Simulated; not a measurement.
# FH₄O₄Ta: one molecule under many settings

How do the results and run time of FH₄O₄Ta respond when the settings are drawn wide?

Program: an electronic-structure code, Gaussian basis. Level of theory: the settings change from run to run. These are calculated values, not measurements.

## 1. The geometry

The structure was relaxed beforehand with PBE0-D4 in a triple-zeta def2 set. Ta takes a core potential in def2 sets; no spin-orbit term is included.

SMILES `[OH][Ta]([OH])([OH])([OH])[F]`, 10 atoms, charge 0, spin multiplicity 1.

Atoms are counted from 1 here; the program's logs count them from 0.

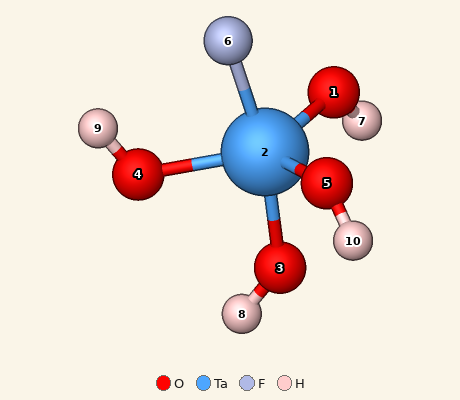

The geometry (oxygen red, tantalum blue, fluorine light blue, hydrogen pink); atoms are numbered from 1 in the order of the file.

## 2. B2PLYP/def2-TZVPD

File in.yaml:

```yaml
crystal:
  periodic: [false, false, false]
  atoms:
    - {symbol: O, position_ang: [-1.476331, -0.563127, -1.195864]}
    - {symbol: Ta, position_ang: [-0.185573, 0.244741, -0.055310]}
    - {symbol: O, position_ang: [1.016666, -1.236081, -0.149401]}
    - {symbol: O, position_ang: [-0.162663, -0.078551, 1.847630]}
    - {symbol: O, position_ang: [1.029817, 1.451544, -0.883704]}
    - {symbol: F, position_ang: [-1.377916, 1.662640, 0.365539]}
    - {symbol: H, position_ang: [-1.397355, -1.427975, -1.600283]}
    - {symbol: H, position_ang: [1.424251, -1.838324, 0.470483]}
    - {symbol: H, position_ang: [-0.698208, 0.503346, 2.393260]}
    - {symbol: H, position_ang: [1.910410, 1.230387, -1.189350]}
basis:
  gaussian: {orbitals: def2-TZVPD}
hamiltonian: {xc: {name: B2PLYP}}
```

Run with:

```sh
$ dft run in.yaml --threads 2 --pin off --events-out ev --progress --plain --max-ram 32768MiB --backend cuda --devices 0, --max-vram 18GiB
```

Log:

```text
Functional definition: B2PLYP
  name "B2PLYP"
  cite "Grimme, J. Chem. Phys. 124, 034108 (2006) doi:10.1063/1.2148954"
  cite "Becke, Phys. Rev. A 38, 3098 (1988) doi:10.1103/PhysRevA.38.3098"
  cite "Lee, Yang & Parr, Phys. Rev. B 37, 785 (1988) doi:10.1103/PhysRevB.37.785"
  parameter a = 0.53
  parameter c = 0.27
  exchange = (1 - a)*b88_x + a*exact_x
  correlation = (1 - c)*lyp_c + c*(mp2_os + mp2_ss)
1938 factors; integrals over basis functions are off by at most 9.7e-4 eV
mean field evaluation 1: about -12494.4236 eV, gradient 1.0e2 eV
mean field evaluation 2: about -12494.5195 eV, gradient 1.0e2 eV
mean field evaluation 4: about -12510.5392 eV, gradient 1.4e1 eV
mean field evaluation 8: about -12510.9798 eV, gradient 1.6e0 eV
mean field evaluation 16: about -12510.9839 eV, gradient 9.7e-4 eV
mean field -12510.98388732 eV, -459.7701776097 hartree, gradient 1.6e-6 eV, S^2 0.000000; 0 other end points of the search recorded, 0 dependent functions left out
5 core orbitals not correlated: weight in the atoms' cores, before any rotation towards them, 1.000 or more for the frozen orbitals, at most 0.000 for the correlated occupied ones
reference -12510.98409245 eV, -459.7701851479 hartree; 24, 24 occupied and 250, 250 virtual orbitals, 1938 factors
second order -52.46669544 eV of doubles, -0.00000000 eV of singles
Total energy: -12525.15010022 eV, -460.2907763313 hartree
```

It took 6.5 s on 1 × H100 (card shared with other runs) with 2 threads of AMD EPYC 7R13, shared host; peak host memory 1.4 GiB.

## 3. wPBEh/def2-SVP

Set apart from the defaults: charge +1, multiplicity 2.

in.yaml, as its differences from that of step 2:

```diff
@@ -14,3 +14,6 @@
 basis:
-  gaussian: {orbitals: def2-TZVPD}
-hamiltonian: {xc: {name: B2PLYP}}
+  gaussian: {orbitals: def2-SVP}
+total_charge: 1
+magnetization: {spin_polarized: true, initial_magnetization: 1}
+hamiltonian: {xc: {name: wPBEh}}
+output: {forces: true}
```

Run with:

```sh
$ dft run in.yaml --threads 2 --pin off --events-out ev --progress --plain --max-ram 32768MiB --backend cpu
```

Log, cut to the lines that bear on the results:

```text
Functional definition: wPBEh
  name "wPBEh"
  cite "Heyd, Scuseria & Ernzerhof, J. Chem. Phys. 118, 8207 (2003) doi:10.1063/1.1564060"
  cite "Krukau, Vydrov, Izmaylov & Scuseria, J. Chem. Phys. 125, 224106 (2006) doi:10.1063/1.2404663"
  cite "Heyd & Scuseria, J. Chem. Phys. 120, 7274 (2004) doi:10.1063/1.1668634"
  cite "Ernzerhof & Perdew, J. Chem. Phys. 109, 3313 (1998) doi:10.1063/1.476928"
  cite "Perdew, Burke & Ernzerhof, Phys. Rev. Lett. 77, 3865 (1996) doi:10.1103/PhysRevLett.77.3865"
  parent pbe
[...]
1167 factors; integrals over basis functions are off by at most 7.2e-4 eV
102 factors; integrals over basis functions are off by at most 2.4e-7 eV
[...]
mean field -12499.18828011 eV, -459.3366970398 hartree, gradient 1.2e-5 eV, S^2 0.771977; 9 other end points of the search recorded, 0 dependent functions left out
[...]
Atom 0 at    -1.476331    -0.563127    -1.195864 Å, force     0.657426     0.072110     0.585891 eV/Å
Atom 1 at    -0.185573     0.244741    -0.055310 Å, force    -2.324301     3.043779    -0.996627 eV/Å
Atom 2 at     1.016666    -1.236081    -0.149401 Å, force     0.115591    -0.100863    -0.271627 eV/Å
Atom 3 at    -0.162663    -0.078551     1.847630 Å, force     0.547898    -0.700825     0.125549 eV/Å
Atom 4 at     1.029817     1.451544    -0.883704 Å, force    -0.291262    -0.690518     0.468411 eV/Å
Atom 5 at    -1.377916     1.662640     0.365539 Å, force     0.663091    -0.818294    -0.036411 eV/Å
Atom 6 at    -1.397355    -1.427975    -1.600283 Å, force    -0.309258    -0.672846    -0.598440 eV/Å
Atom 7 at     1.424251    -1.838324     0.470483 Å, force     0.574195    -0.781230     0.431637 eV/Å
Atom 8 at    -0.698208     0.503346     2.393260 Å, force    -0.436900     0.427001     0.752545 eV/Å
Atom 9 at     1.910410     1.230387    -1.189350 Å, force     0.803521     0.221687    -0.460927 eV/Å
Dipole moment:     0.660727    -0.837415     0.095505 e Å
```

Wall time 23 s (2 threads of AMD EPYC 7R13, shared host); peak memory 0.53 GiB.

Largest force 3.957 eV/Å, ⟨S²⟩ 0.772.

## 4. SVWN5/x2c-TZVPPall

Set apart from the defaults: atoms shaken by 0.08 Å, high accuracy.

File in.yaml:

```yaml
crystal:
  periodic: [false, false, false]
  atoms:
    - {symbol: O, position_ang: [-1.430984, -0.579432, -1.137971]}
    - {symbol: Ta, position_ang: [-0.231018, 0.310370, -0.146904]}
    - {symbol: O, position_ang: [1.116768, -1.223255, -0.187152]}
    - {symbol: O, position_ang: [-0.177623, -0.061659, 1.741271]}
    - {symbol: O, position_ang: [1.044378, 1.525896, -0.860530]}
    - {symbol: F, position_ang: [-1.410807, 1.680776, 0.406867]}
    - {symbol: H, position_ang: [-1.386114, -1.269717, -1.644028]}
    - {symbol: H, position_ang: [1.330925, -1.791245, 0.526546]}
    - {symbol: H, position_ang: [-0.608143, 0.570943, 2.380613]}
    - {symbol: H, position_ang: [1.927319, 1.120901, -1.205635]}
basis:
  gaussian: {orbitals: x2c-TZVPPall}
hamiltonian: {xc: {name: SVWN5}}
accuracy: high
output: {forces: true}
```

Run with:

```sh
$ dft run in.yaml --threads 2 --pin off --events-out ev --progress --plain --max-ram 32768MiB --backend cuda --devices 0, --max-vram 18GiB
```

Log, cut to the lines that bear on the results:

```text
Functional definition: SVWN5
  name "SVWN5"
  cite "Dirac, Proc. Camb. Phil. Soc. 26, 376 (1930) doi:10.1017/S0305004100016108"
  cite "Slater, Phys. Rev. 81, 385 (1951) doi:10.1103/PhysRev.81.385"
  cite "Vosko, Wilk & Nusair, Can. J. Phys. 58, 1200 (1980) doi:10.1139/p80-159"
[...]
5316 factors; integrals over basis functions are off by at most 1.6e-7 eV
[...]
mean field -435334.73166013 eV, -15998.2563080304 hartree, gradient 4.2e-8 eV, S^2 0.000000; 0 other end points of the search recorded, 0 dependent functions left out
[...]
reference -435334.73166628 eV, -15998.2563082565 hartree; 59, 59 occupied and 249, 249 virtual orbitals, 5316 factors
Total energy: -435334.73166628 eV, -15998.2563082565 hartree
Relativity: scalar
Atom 0 at    -1.430984    -0.579432    -1.137971 Å, force    -2.023212     5.348953     3.093149 eV/Å
Atom 1 at    -0.231018     0.310370    -0.146904 Å, force     3.504734     0.159155     3.279876 eV/Å
Atom 2 at     1.116768    -1.223255    -0.187152 Å, force    -2.030552     2.882837    -1.654793 eV/Å
Atom 3 at    -0.177623    -0.061659     1.741271 Å, force    -0.345380     0.581633     0.313798 eV/Å
Atom 4 at     1.044378     1.525896    -0.860530 Å, force     1.632983    -1.298259    -0.940643 eV/Å
Atom 5 at    -1.410807     1.680776     0.406867 Å, force     0.289403    -0.262236    -0.446480 eV/Å
Atom 6 at    -1.386114    -1.269717    -1.644028 Å, force     0.201870    -6.758397    -4.974151 eV/Å
Atom 7 at     1.330925    -1.791245     0.526546 Å, force     0.366911    -0.945705     1.421210 eV/Å
Atom 8 at    -0.608143     0.570943     2.380613 Å, force     0.366623    -0.681217    -0.872050 eV/Å
Atom 9 at     1.927319     1.120901    -1.205635 Å, force    -1.963380     0.973234     0.780083 eV/Å
Dipole moment:     0.137870    -0.370390    -0.179857 e Å
```

Run time: 12 s. Hardware: 1 × H100 (card shared with other runs) with 2 threads of AMD EPYC 7R13, shared host; peak host memory 1.4 GiB.

Largest force 8.394 eV/Å, dipole 2.09 D.

## 5. CAM-B3LYP/def2-TZVPP

This run has high accuracy.

File in.yaml:

```yaml
crystal:
  periodic: [false, false, false]
  atoms:
    - {symbol: O, position_ang: [-1.476331, -0.563127, -1.195864]}
    - {symbol: Ta, position_ang: [-0.185573, 0.244741, -0.055310]}
    - {symbol: O, position_ang: [1.016666, -1.236081, -0.149401]}
    - {symbol: O, position_ang: [-0.162663, -0.078551, 1.847630]}
    - {symbol: O, position_ang: [1.029817, 1.451544, -0.883704]}
    - {symbol: F, position_ang: [-1.377916, 1.662640, 0.365539]}
    - {symbol: H, position_ang: [-1.397355, -1.427975, -1.600283]}
    - {symbol: H, position_ang: [1.424251, -1.838324, 0.470483]}
    - {symbol: H, position_ang: [-0.698208, 0.503346, 2.393260]}
    - {symbol: H, position_ang: [1.910410, 1.230387, -1.189350]}
basis:
  gaussian: {orbitals: def2-TZVPP}
hamiltonian: {xc: {name: CAM-B3LYP}}
accuracy: high
```

Run with:

```sh
$ dft run in.yaml --threads 2 --pin off --events-out ev --progress --plain --max-ram 32768MiB --backend cpu
```

Log, cut to the lines that bear on the results:

```text
Functional definition: CAM-B3LYP
  name "CAM-B3LYP"
  cite "Yanai, Tew & Handy, Chem. Phys. Lett. 393, 51 (2004) doi:10.1016/j.cplett.2004.06.011"
  cite "Iikura, Tsuneda, Yanai & Hirao, J. Chem. Phys. 115, 3540 (2001) doi:10.1063/1.1383587"
  cite "Becke, Phys. Rev. A 38, 3098 (1988) doi:10.1103/PhysRevA.38.3098"
  cite "Lee, Yang & Parr, Phys. Rev. B 37, 785 (1988) doi:10.1103/PhysRevB.37.785"
  cite "Vosko, Wilk & Nusair, Can. J. Phys. 58, 1200 (1980) doi:10.1139/p80-159"
[...]
  # Exact exchange under (alpha + beta erf(omega r))/r, Becke's under what is left of 1/r.
[...]
4712 factors; integrals over basis functions are off by at most 8.7e-7 eV
583 factors; integrals over basis functions are off by at most 9.3e-8 eV
[...]
mean field -12530.96183581 eV, -460.5043536750 hartree, gradient 3.7e-8 eV, S^2 0.000000; 0 other end points of the search recorded, 0 dependent functions left out
reference -12530.96185846 eV, -460.5043545074 hartree; 29, 29 occupied and 238, 238 virtual orbitals, 4712 factors
Total energy: -12530.96185846 eV, -460.5043545074 hartree
```

Run time: 28 s. Hardware: 2 threads of AMD EPYC 7R13, shared host; peak memory 2.4 GiB.

## 6. B3LYP5/x2c-TZVPPall

Set apart from the defaults: finite nuclei.

in.yaml, as its differences from that of step 5:

```diff
@@ -14,4 +14,4 @@
 basis:
-  gaussian: {orbitals: def2-TZVPP}
-hamiltonian: {xc: {name: CAM-B3LYP}}
-accuracy: high
+  gaussian: {orbitals: x2c-TZVPPall, nuclear_model: gaussian}
+hamiltonian: {xc: {name: B3LYP5}}
+output: {forces: true}
```

Run with:

```sh
$ dft run in.yaml --threads 2 --pin off --events-out ev --progress --plain --max-ram 32768MiB --backend cuda --devices 0, --max-vram 18GiB
```

Log, cut to the lines that bear on the results:

```text
Functional definition: B3LYP5
  name "B3LYP5"
  cite "Stephens, Devlin, Chabalowski & Frisch, J. Phys. Chem. 98, 11623 (1994) doi:10.1021/j100096a001"
  cite "Becke, Phys. Rev. A 38, 3098 (1988) doi:10.1103/PhysRevA.38.3098"
  cite "Lee, Yang & Parr, Phys. Rev. B 37, 785 (1988) doi:10.1103/PhysRevB.37.785"
  cite "Vosko, Wilk & Nusair, Can. J. Phys. 58, 1200 (1980) doi:10.1139/p80-159"
[...]
1951 factors; their error is unknown
[...]
mean field -435631.97921698 eV, -16009.1799542632 hartree, gradient 5.4e-5 eV, S^2 0.000000; 0 other end points of the search recorded, 0 dependent functions left out
[...]
reference -435631.97953289 eV, -16009.1799658727 hartree; 59, 59 occupied and 249, 249 virtual orbitals, 1951 factors
Total energy: -435631.97953289 eV, -16009.1799658727 hartree
Relativity: scalar
Atom 0 at    -1.476331    -0.563127    -1.195864 Å, force    -0.087200     0.012974    -0.044636 eV/Å
Atom 1 at    -0.185573     0.244741    -0.055310 Å, force     0.018563    -0.020227    -0.028420 eV/Å
Atom 2 at     1.016666    -1.236081    -0.149401 Å, force     0.091390    -0.105514    -0.052983 eV/Å
Atom 3 at    -0.162663    -0.078551     1.847630 Å, force     0.015550    -0.033739     0.095251 eV/Å
Atom 4 at     1.029817     1.451544    -0.883704 Å, force     0.011515     0.092359    -0.032274 eV/Å
Atom 5 at    -1.377916     1.662640     0.365539 Å, force    -0.113314     0.137586     0.027763 eV/Å
Atom 6 at    -1.397355    -1.427975    -1.600283 Å, force    -0.005815    -0.057938    -0.037029 eV/Å
Atom 7 at     1.424251    -1.838324     0.470483 Å, force     0.032794    -0.047885     0.044928 eV/Å
Atom 8 at    -0.698208     0.503346     2.393260 Å, force    -0.026665     0.024443     0.055925 eV/Å
Atom 9 at     1.910410     1.230387    -1.189350 Å, force     0.063183    -0.002057    -0.028527 eV/Å
Dipole moment:     0.433344    -0.534857    -0.031190 e Å
```

Wall time 6.5 s (1 × H100 (card shared with other runs) with 2 threads of AMD EPYC 7R13, shared host); peak host memory 1.1 GiB.

Largest force 0.180 eV/Å, dipole 3.31 D.

(Part 1 of 2 ends here.)
